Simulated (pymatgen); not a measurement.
# K₄BeAs₂: X-ray and neutron lines compared

K₄BeAs₂, trigonal, space group R3̄m (No. 166); a = 5.681 Å and c = 25.800 Å. The two patterns below are simulations from the same structure, for Mo Kα radiation (0.7107 Å) and neutrons of 1.1545 Å (without magnetic scattering). The axis Q = 4π sin θ/λ doesn’t depend on the wavelength, so lines of the same planes stand at the same place.

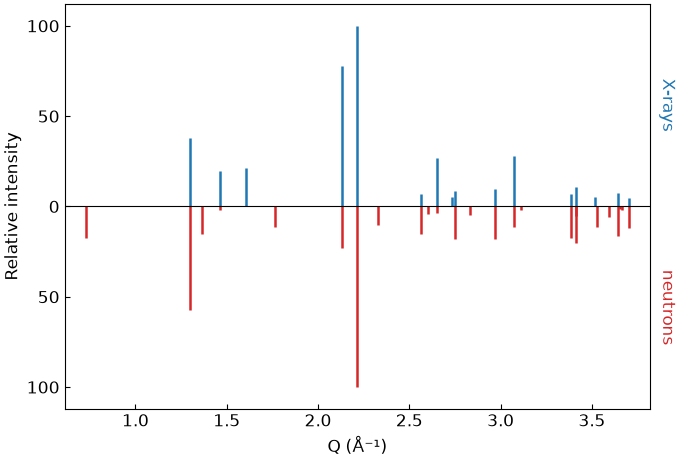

(110), at d = 2.840 Å, is the strongest line with both in the range shown. (107) goes from 78 % with X-rays to 23 % with neutrons. X-rays scatter from electrons, so As with 33 of them outweighs Be with 4, and the atoms' scattering falls off towards high Q. Neutrons scatter from nuclei, without such a fall-off, and with scattering lengths that have nothing to do with the number of electrons: 6.6 fm for As, 3.7 fm for K and 7.8 fm for Be. Both patterns are scaled to their strongest line in the range shown, and some weak lines are left out.

Measured cost of the runs behind these results (pymatgen, K4BeAs2), all on 1 thread of Arm Neoverse N1, shared host:

| run | wall time |
| --- | --- |
| X-ray powder pattern | 2 s |
| neutron powder pattern | 2 s |
